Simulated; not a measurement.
# Mn$_{3}$PdN: what the fields show

```
Pd Mn N
1.0
     3.97900    0.00000    0.00000
     0.00000    3.97900    0.00000
     0.00000    0.00000    3.97900
Pd Mn N
1 3 1
Direct
  0.00524 0.98993 0.99319
  0.50154 0.49924 0.99230
  0.49380 0.98707 0.49612
  0.99967 0.49847 0.50989
  0.50493 0.50101 0.50193
```

Space group P1; changed on purpose from its base cell (atoms moved at random by about 0.05 A); not relaxed (largest force 0.9 eV/Å); computed pressure about −5 GPa in this cell; the SCF solution may not be the lowest one; the program warned that another magnetic order may lie lower; spin-polarised.

These are results of an electronic-structure code Kohn-Sham DFT of a periodic cell, PBE, built-in PAW, not measurements.

In a PAW calculation such maps are meaningful between the atoms, not at the nuclei.

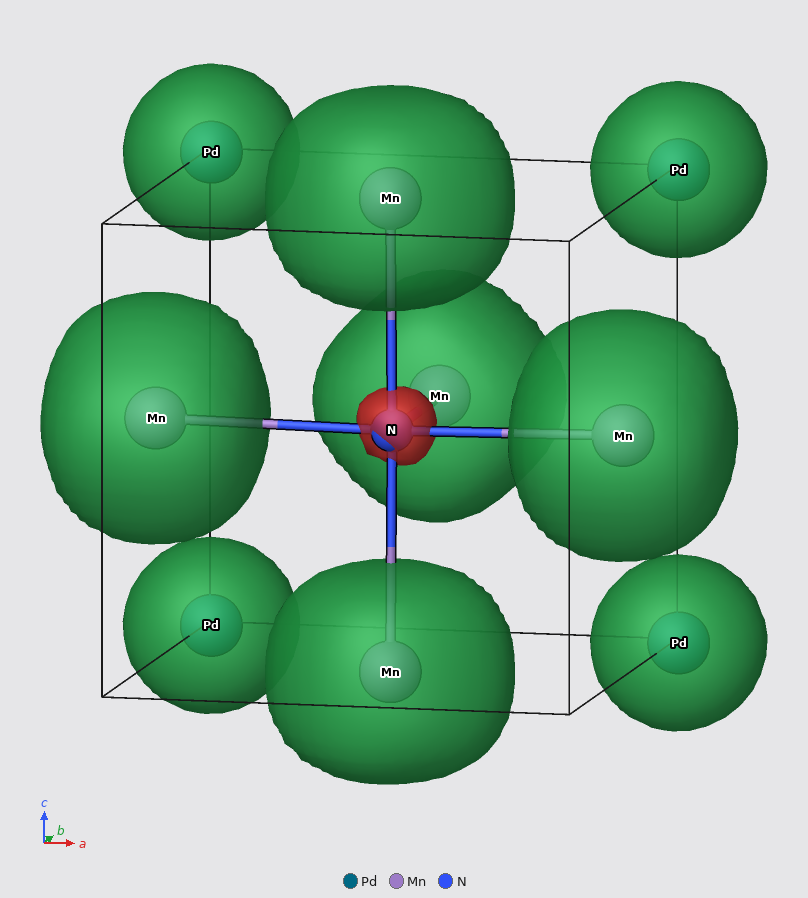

Figure 1. Isosurfaces of the spin density at +0.1 (green) and −0.1 e/Å³ (red), seen slightly off an axis. Sticks mark near contacts.

Q: Describe the spin distribution.

A: The spin density sits on Mn: +2.8 μB (×3) in one cell of 5 atoms, with smaller moments on Pd (up to +0.39 μB) and N (up to −0.10 μB): parallel moments (a ferromagnetic arrangement) in this solution. The cell of the calculation (5 atoms) carries 9.7 μB of net spin moment.

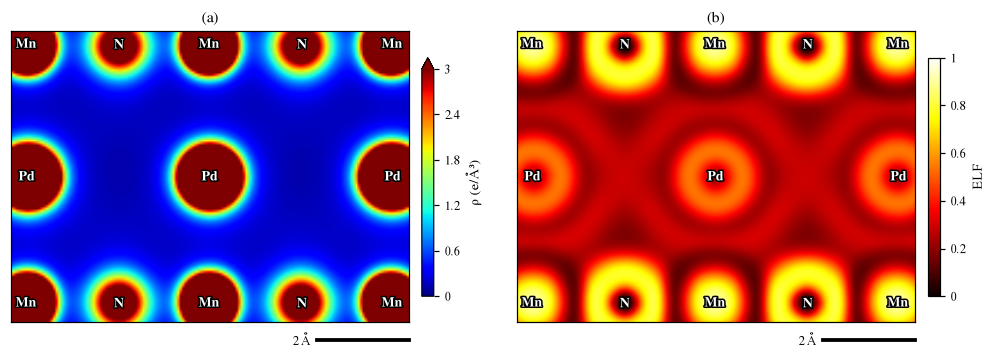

Figure 2. (a) valence electron density; (b) ELF on the (011̄) plane of the conventional cell.

Q: Describe what can be read from this map.

A: The section cuts through Pd, Mn and N sites. Mn–Pd (2.74 Å): the density is about 0.28 e/Å³ at the midpoint; the ELF is about 0.30 at the midpoint: no shared electron pair shows on this line. Mn–N (2.01 Å): ρ is about 0.62 e/Å³ halfway; the ELF peaks at about 0.80 in the valence shell of N, 0.6 Å from its nucleus, and is about 0.25 at the midpoint (no localised pair shows between them). Mn–Pd (2.88 Å): ρ at the midpoint is about 0.23 e/Å³; the ELF is about 0.25 at the midpoint (no localised pair shows between them). Between the atoms the lowest density in this plane is 0.12 e/Å³. The features right at Pd and Mn lie inside the PAW spheres, where the map follows smoothed inner orbitals and isn't to be read closely.

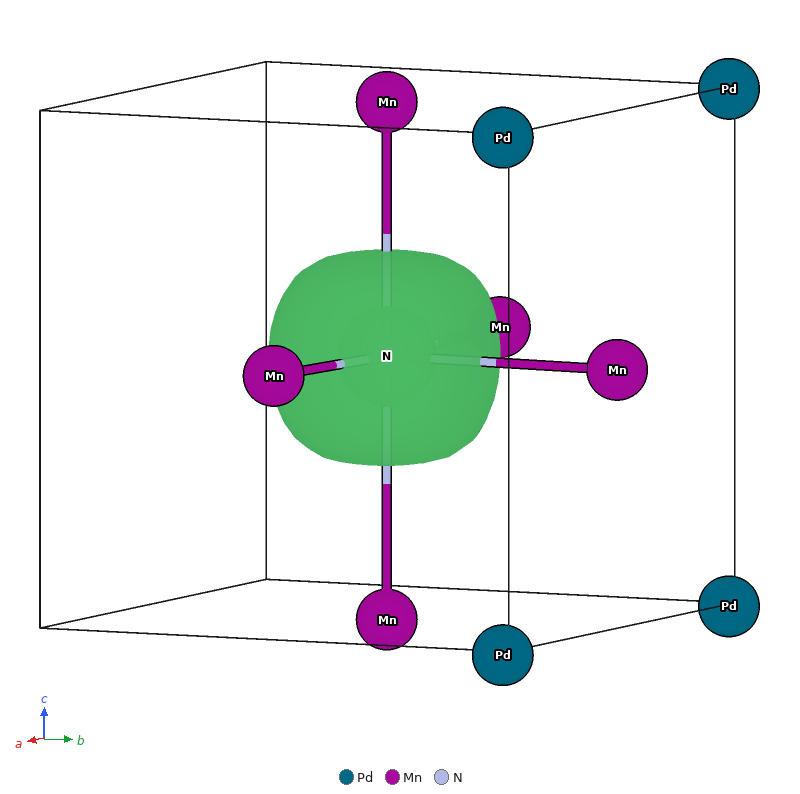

Figure 3. Isosurface of the electron localisation function at 0.6 (green), seen at an oblique angle. Core shells and regions of very low density are left out. Sticks mark near contacts.

Q: Identify the bonds, lone pairs and shells in this picture.

A: The surface consists of one region wrapped around N (its valence shell), counted in one cell of 5 atoms. Any copies at cell faces, edges or corners count once.


Mn–N (1.93 Å): the ELF peaks at about 0.80 in the valence shell of N, 0.6 Å from its nucleus, and is about 0.25 at the midpoint; no shared electron pair shows on this line.

Time and hardware: the PBE single point behind this (5 atoms in its input) took 1.7 min on 2 threads of Arm Neoverse V2, with a peak memory of 0.93 GiB. Launch command: `dft run input.yaml --threads 2 --pin off --max-ram 5120MiB --backend cpu --events-out ev --progress --plain --runs-dir out`. The host was shared, so the time is rough. The program was a development build.
